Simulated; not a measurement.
**Optical spectrum of SnSeS (model structure), level by level**

Settings are changed, step by step, from a base run on SnSeS (model structure). The cell was made here by substitution or stacking, whether or not such a phase is known.

Method: DFT, PBE, plane-wave PAW, default files, scalar-relativistic, independent-particle optical response without local fields.

## 1. The structure

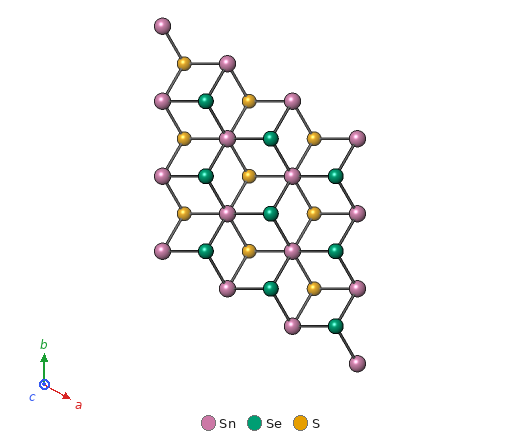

The starting structure, seen from above (tin pink, selenium teal, sulfur orange). 3×3×1 cells are drawn. Some periodic images of atoms are drawn too.

The cell holds 3 atoms: 1 Sn, 1 Se and 1 S. Its edges and angles: a = 3.317 Å, b = 3.317 Å, c = 29.354 Å, α = 90.0°, β = 90.0°, γ = 120.0°. All Ti replaced by Sn in a single layer of TiSeS. Vacuum lies along c. The height across the vacuum is the one that the program set for its solve, not the one typed.

## 2. Relaxation

The structure was built or cut out here, so it is relaxed before any spectrum is computed.

This step: DFT, PBE, plane-wave PAW, default files, scalar-relativistic, relaxation.

input.yaml

```yaml
crystal:
  lattice:
    - [3.31702573, 0.0, 0.0]
    - [-1.65851287, 2.87262855, 0.0]
    - [0.0, 0.0, 18.92030911]
  atoms:
    - { symbol: Sn, position: [0.0, 0.0, 0.49346447] }
    - { symbol: Se, position: [0.66666667, 0.33333333, 0.57338539] }
    - { symbol: S, position: [0.33333333, 0.66666667, 0.42661461] }
  periodic: [true, true, false]
kpoints:
  mp_grid: { grid: [8, 8, 1] }
scf:
  occupations: { method: fermi_dirac, width: 0.05 }
hamiltonian:
  xc: pbe
  pseudopotentials: { kind: paw }
output:
  forces: true
  stress: true
relax:
  f_tol: 0.02
  max_steps: 50
  cell: {}
```

On the command line:

```bash
$ dft run input.yaml --threads 4 --pin off --max-ram 8192MiB --backend cpu --events-out ev --progress --plain --runs-dir out
```

Numbers of over 12 decimals in the logs are rounded to 6 here.

Log:

```text
[...]
F+E_penalty+E_count = -12396.38999029 eV   max|allowed force component| = 4.918e-3 eV/Å   (the final SCF, on the basis selected at the relaxed cell)
  cell:  # Å, volume = 364.1692 Å³
    - [3.784891, 3.293926723433142e-9, 0]
    - [-1.892446, 3.277812, 0]
    - [0, 0, 29.353897]
  atoms:
    - { symbol: Sn, position: [-1.943685556166281e-19, 1.9436855561662993e-19, 0.319095] }
    - { symbol: Se, position: [0.666667, 0.333333, 0.374107] }
    - { symbol: S, position: [0.333333, 0.666667, 0.269423] }
[key lines of the parts left out:]
SCF converged after 8 iterations
Free energy (F): -12396.389990 eV
Fermi energy:    -5.745853 eV
P = ½ c Tr σ = 0.0185 N/m
```

Elapsed: 16 s, on 4 threads of Arm Neoverse V2, shared host; peak memory 0.61 GiB.

With the open boundary the program solves in a cell lengthened to 29.4 Å along the normal; volumes below are of that cell.

Relaxation path:

```tsv
step	energy less that of the first step (eV)	largest force component (eV/Å)	volume (Å³)
1	0.0000	6.3894	279.70
2	-1.8490	1.8447	290.81
3	-2.5923	0.8149	319.73
4	-2.8858	0.2144	349.00
5	-2.9139	0.0423	360.40
6	-2.9147	0.0049	363.15
7*	-2.9260	0.0112	363.15
8	-2.9261	0.0049	364.17
9*	-2.9262	0.0049	364.17
```

Relaxation steps marked * repeat the geometry before them on a plane-wave basis chosen anew for their cell, so energy and pressure can jump there.

The run keeps the 6 symmetry operations that it works with, so distortions that break them were not tested.

```tsv
cell as run	before	after	change
a (Å)	3.317	3.785	+14.1 %
b (Å)	3.317	3.785	+14.1 %
```

The atoms that moved most (Å, along periodic axes as changes of fractional coordinates times the final cell, across vacuum about the mean position):

```tsv
atom	dx	dy	dz	length
S3	0.000	0.000	-0.163	0.163
Se2	0.000	0.000	0.133	0.133
Sn1	0.000	0.000	0.030	0.030
```

Final coordinates:

```cif
data_structure
_symmetry_space_group_name_H-M 'P 1'
_symmetry_Int_Tables_number 1
_cell_length_a 3.7849
_cell_length_b 3.7849
_cell_length_c 29.3539
_cell_angle_alpha 90.000
_cell_angle_beta 90.000
_cell_angle_gamma 120.000
_cell_volume 364.17
loop_
_atom_site_label
_atom_site_type_symbol
_atom_site_fract_x
_atom_site_fract_y
_atom_site_fract_z
_atom_site_occupancy
Sn1 Sn 0.00000 0.00000 0.31909 1
Se2 Se 0.66667 0.33333 0.37411 1
S3 S 0.33333 0.66667 0.26942 1
```

The relaxation ends with a largest force component of 0.0049 eV/Å.

## 3. Spectrum

With the density converged, the vertical transitions are summed over the zone.

This step: DFT, PBE, plane-wave PAW, default files, scalar-relativistic, independent-particle optical response without local fields.

input.yaml

```yaml
crystal:
  lattice:
    - [3.7848912485, 3.3e-09, 0.0]
    - [-1.8924456271, 3.2778119701, 0.0]
    - [0.0, 0.0, 29.3538970518]
  atoms:
    - { symbol: Sn, position: [0.0, 0.0, 0.3190947777] }
    - { symbol: Se, position: [0.6666666667, 0.3333333333, 0.3741074809] }
    - { symbol: S, position: [0.3333333333, 0.6666666667, 0.2694232275] }
  periodic: [true, true, false]
kpoints:
  mp_grid: { grid: [7, 7, 1] }
scf:
  occupations: { method: fixed }
hamiltonian:
  xc: pbe
  pseudopotentials: { kind: paw }
output:
  optics:
    e_range: [0, 15]
    de: 0.05
    sigma: 0.1
    nscf_kmesh: { grid: [18, 18, 1] }
    bands: { spectra_wanted_up_to: 15 }
```

Log:

```text
[...]
Crystal: 3 atoms, lattice volume = 364.169 Å³
Basis set: ecut = 420 eV, 7107 PW (Γ)
Bands: 22, of which v1, the nominal top of the filled ones, is band 18 counted from 1 (17 counted from 0)
[...]
k-points: 8 of 49 (time reversal used)
[...]
SCF 1 converged in 13 iterations: F = -12396.388000 eV  dr2 = 4.51e-12
[...]
SCF converged after 13 iterations
Free energy (F): -12396.388000 eV
[...]
Fermi energy:    -6.244306 eV
[...]
(head of the table of spectra)
# eps_inf(xx yy zz) = 2.941189 2.941189 2.317131
# eps_inf_bands = all
# eps_inf_summed_bands(xx yy zz) = 2.924189 2.924189 2.299954
# eps_inf_completed(xx yy zz) = 2.941189 2.941189 2.317131
# k_sum = mesh_cells
# eps2_relative_error = 0.0010
# eps_inf_relative_error = 0.0039
# f_sum_n_eff(xx yy zz) = 17.307507 17.307507 17.247199 of n_electrons = 36.000000
# f_sum_n_eff_momentum_only(xx yy zz) = 16.939263 16.939263 16.869244
# n_bands = 77
# n_bands_set_by = photon_energy
# valid_up_to_ev = 21.479511
# evaluated_top_ev = 70.350000
# all_electron_strengths = true
# band_completion = completed
# lanczos_steps = 6
# wanted_up_to_ev = 15.000000
# change_inside_cells = 0.0001 (estimated)
```

It took 86 s on 4 threads; peak memory 1.5 GiB.

Read-outs, printed or worked out from the files:

| Item | Value |
| --- | --- |
| static polarisability along x | 4.534 Å |
| onset (0.5 % absorbance, or the direct gap if higher) | 1.414 eV |
| strongest absorbance peak | 4.694 eV |
| peak absorbance | 24.52 % |
| least direct gap on the mesh | 1.365 eV |
| bands summed | 77 |
| spectra valid up to | 21.48 eV |
| program's estimate of the k-sum error in Im epsilon | 0.1 % |
| electrons in the f-sum | 17.31 |

The absorbance of the free sheet, E ∥ x or y has structure finer than the step of the table below, so its rows give means over 1 eV, whole bins alone (the curve runs from 0 to 15 eV). Peaks (eV: height): 3.6: 20.9, 4.7: 24.5, 6.4: 17.6, 8.6: 14.2.

Absorbance of the free sheet, E ∥ x or y against photon energy; means over each step:

```tsv
photon energy (eV)	absorbance of the free sheet, E ∥ x or y (%)
1	0.0914
2	1.86
3	6.46
4	14.9
5	17.0
6	14.6
7	9.12
8	6.61
9	10.4
10	6.03
11	4.89
12	4.72
13	3.84
14	2.95
```

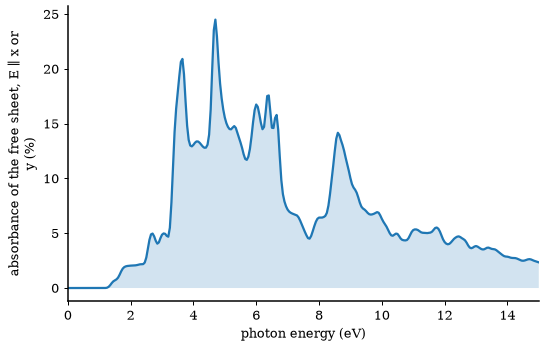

Absorbance of the free sheet, E ∥ x or y, plotted against photon energy.

## 4. Sum at the mesh points, 17×17×1

Without k·p interpolation the sum runs over the mesh points alone, as most programs do it; it is cheaper and noisier.

input.yaml: that of step 3 with these lines changed.

```diff
@@ -22,3 +22,4 @@
     sigma: 0.1
-    nscf_kmesh: { grid: [18, 18, 1] }
+    nscf_kmesh: { grid: [17, 17, 1] }
+    kdotp_interpolation: "off"
     bands: { spectra_wanted_up_to: 15 }
```

Log:

```text
[...]
Crystal: 3 atoms, lattice volume = 364.169 Å³
Basis set: ecut = 420 eV, 7107 PW (Γ)
Bands: 22, of which v1, the nominal top of the filled ones, is band 18 counted from 1 (17 counted from 0)
[...]
k-points: 8 of 49 (time reversal used)
[...]
SCF 1 converged in 13 iterations: F = -12396.388000 eV  dr2 = 4.51e-12
[...]
SCF converged after 13 iterations
Free energy (F): -12396.388000 eV
[...]
Fermi energy:    -6.244306 eV
[...]
(head of the table of spectra)
# eps_inf(xx yy zz) = 2.942274 2.942274 2.317177
# eps_inf_bands = all
# eps_inf_summed_bands(xx yy zz) = 2.925285 2.925285 2.299993
# eps_inf_completed(xx yy zz) = 2.942274 2.942274 2.317177
# k_sum = mesh_points (output.optics.kdotp_interpolation: off)
# eps_inf_relative_error = 0.0013
# f_sum_n_eff(xx yy zz) = 17.309284 17.309284 17.246807 of n_electrons = 36.000000
# f_sum_n_eff_momentum_only(xx yy zz) = 16.941073 16.941073 16.869727
# n_bands = 77
# n_bands_set_by = photon_energy
# valid_up_to_ev = 21.562376
# evaluated_top_ev = 70.000000
# all_electron_strengths = true
# band_completion = completed
# lanczos_steps = 6
# wanted_up_to_ev = 15.000000
```

Wall time 51 s (4 threads); peak memory 1.2 GiB.

Read-outs, printed or worked out from the files:

* static polarisability along x: 4.537 Å
* least direct gap on the mesh: 1.378 eV
* spectra valid up to: 21.56 eV

The sum runs over mesh points 0.11 Å⁻¹ apart with no interpolation, so peaks are partly noise of the mesh and static values carry its error.

The absorbance of the free sheet has structure finer than the step of the table below, so its rows give means over 0.5 eV, whole bins alone (the curve runs from 0 to 15 eV). Peaks (eV: height): base run 3.65: 20.9, 4.70: 24.5, 6.40: 17.6, 8.60: 14.2; sum at the mesh points, 17×17×1 3.65: 22.1, 4.35: 17.5, 4.65: 21.2, 4.90: 24.0, 6.35: 17.9, 8.60: 15.4, 9.95: 8.75.

The runs together. Table of absorbance of the free sheet by photon energy; means over each step:

```tsv
photon energy (eV)	base run (%)	sum at the mesh points, 17×17×1 (%)
0.5	0	0
1.0	0.00210	0.00384
1.5	0.753	0.784
2.0	2.02	2.06
2.5	3.29	3.05
3.0	4.64	4.74
3.5	15.9	15.9
4.0	13.6	12.7
4.5	16.8	17.3
5.0	16.6	16.9
5.5	13.2	13.7
6.0	15.0	14.3
6.5	15.6	15.8
7.0	7.77	7.66
7.5	5.52	5.55
8.0	6.14	6.23
8.5	11.5	11.6
9.0	10.3	10.3
9.5	7.12	6.56
10.0	6.23	6.79
10.5	4.71	4.37
11.0	5.00	5.19
11.5	5.15	4.97
12.0	4.52	4.46
12.5	4.48	4.52
13.0	3.69	3.70
13.5	3.54	3.56
14.0	2.88	2.90
14.5	2.59	2.53
```

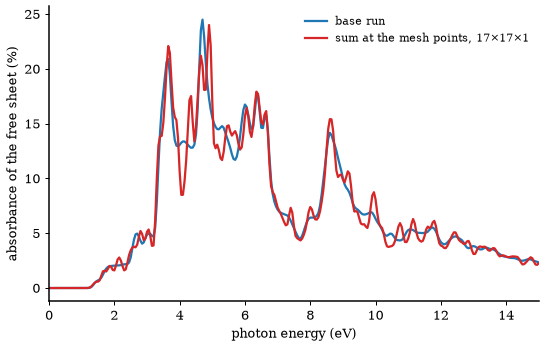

Absorbance of the free sheet against photon energy.

The static polarisability hardly moves (4.534 to 4.537 Å) and the least direct gap goes from 1.37 to 1.38 eV, in 59 % of the base run's time.

## 5. Norm-conserving files

Norm-conserving potentials need a higher cutoff and treat the core region otherwise than PAW, so they check the potentials.

This step: DFT, PBE, plane waves, norm-conserving files, scalar-relativistic, independent-particle optical response without local fields.

input.yaml: that of step 4 with these lines changed.

```diff
@@ -16,3 +16,3 @@
   xc: pbe
-  pseudopotentials: { kind: paw }
+  pseudopotentials: { kind: nc }
 output:
@@ -22,4 +22,3 @@
     sigma: 0.1
-    nscf_kmesh: { grid: [17, 17, 1] }
-    kdotp_interpolation: "off"
+    nscf_kmesh: { grid: [18, 18, 1] }
     bands: { spectra_wanted_up_to: 15 }
```

Log:

```text
[...]
Crystal: 3 atoms, lattice volume = 364.169 Å³
Basis set: ecut = 1170.089609 eV, 33139 PW (Γ)
Bands: 22, of which v1, the nominal top of the filled ones, is band 18 counted from 1 (17 counted from 0)
[...]
k-points: 8 of 49 (time reversal used)
[...]
SCF 1 converged in 10 iterations: F = -5807.415084 eV  dr2 = 1.92e-8
[...]
SCF converged after 10 iterations
Free energy (F): -5807.415084 eV
[...]
Fermi energy:    -6.250527 eV
[...]
(head of the table of spectra)
# eps_inf(xx yy zz) = 2.943687 2.943687 2.319549
# eps_inf_bands = all
# eps_inf_summed_bands(xx yy zz) = 2.924022 2.924022 2.299718
# eps_inf_completed(xx yy zz) = 2.943687 2.943687 2.319549
# k_sum = mesh_cells
# eps2_relative_error = 0.0010
# eps_inf_relative_error = 0.0040
# f_sum_n_eff(xx yy zz) = 17.925406 17.925406 17.853467 of n_electrons = 36.000000
# f_sum_n_eff_momentum_only(xx yy zz) = 19.032046 19.032046 18.988394
# n_bands = 77
# n_bands_set_by = photon_energy
# valid_up_to_ev = 21.524172
# evaluated_top_ev = 70.450000
# band_completion = completed
# lanczos_steps = 10
# wanted_up_to_ev = 15.000000
# change_inside_cells = 0.0001 (estimated)
```

It took 6.7 min on 4 threads; peak memory 4.4 GiB.

Read-outs, printed or worked out from the files:

* static polarisability along x: 4.540 Å
* onset (0.5 % absorbance, or the direct gap if higher): 1.411 eV
* strongest absorbance peak: 4.692 eV
* peak absorbance: 24.45 %
* least direct gap on the mesh: 1.364 eV
* spectra valid up to: 21.52 eV
* electrons in the f-sum: 17.93

The absorbance of the free sheet has structure finer than the step of the table below, so its rows give means over 1 eV, whole bins alone (the curve runs from 0 to 15 eV). Peaks (eV: height): base run 3.6: 20.9, 4.7: 24.5, 6.4: 17.6, 8.6: 14.2; norm-conserving files 3.6: 20.9, 4.7: 24.4, 6.4: 17.4, 8.6: 14.2.

The runs together. The absorbance of the free sheet by photon energy; means over each step:

```tsv
photon energy (eV)	base run (%)	norm-conserving files (%)
1	0.0914	0.0936
2	1.86	1.89
3	6.46	6.48
4	14.9	14.9
5	17.0	17.0
6	14.6	14.6
7	9.12	9.07
8	6.61	6.57
9	10.4	10.4
10	6.03	6.01
11	4.89	4.85
12	4.72	4.68
13	3.84	3.83
14	2.95	2.94
```

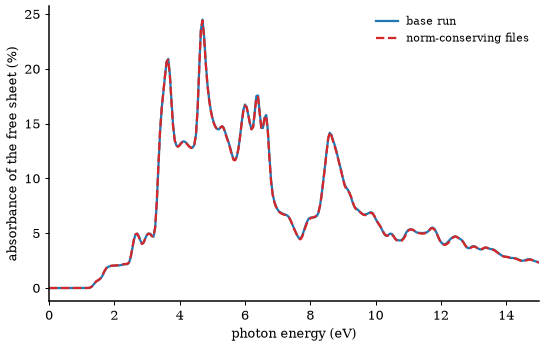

Absorbance of the free sheet against photon energy.

The static polarisability hardly moves (4.534 to 4.540 Å), the least direct gap hardly moves (1.365 to 1.364 eV), the onset stays at 1.41 eV and the strongest peak stays at 4.69 eV, at 4.7 times the base run's time.

## 6. Runs side by side

Times are for 4 threads of Arm Neoverse V2, shared host. The runs compared:

```tsv
no.	run	least direct gap on the mesh (eV)	static polarisability along x (Å)	time	memory (GiB)
1	spectrum	1.365	4.534	86 s	1.5
2	sum at the mesh points, 17×17×1 (k not converged)	1.378	4.537	51 s	1.2
3	norm-conserving files	1.364	4.540	6.7 min	4.4
```

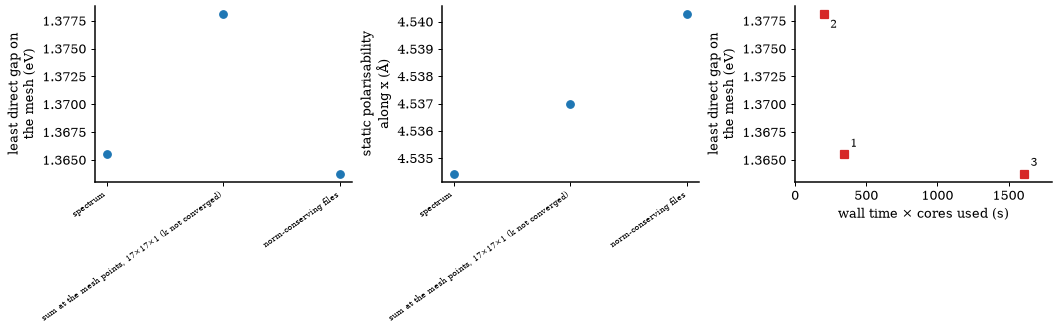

The series as plots; the last panel sets the first result against cost, with the runs numbered as in the table.

## 7. Summary of results

```
static polarisability along x                         : 4.53 Å
onset (0.5 % absorbance, or the direct gap if higher) : 1.41 eV
strongest absorbance peak                             : 4.69 eV
peak absorbance                                       : 24.5 %
```

The static polarisability changes by under 1 % in “norm-conserving files” and “sum at the mesh points, 17×17×1”. In the base run the highest peak of the absorbance is 24.5 % of normally incident light, at 4.69 eV (E ∥ x, up to 15 eV). Excitons and phonon-assisted transitions are missing, and so are local fields; PBE gaps are as a rule too small, which pulls the onset down and the polarisability up. In the base run ε includes the program's bounded estimate of what the bands above those summed add. Spin-orbit coupling is left out although heavy atoms are present. In the base run the cell is 29.4 Å high, and the in-plane polarisability is (ε − 1) times that height over 4π; a run in another cell uses its own height.

[Logs are printed without paths, hosts, clocks, repeated set-up lines and the standing remarks that a program may print on its own settings, such as how far it seeks lower states.]

[Hosts, paths, dates, database ids (printed as entryN), source tags and the programs' standing remarks are cut or masked in the printed files.]
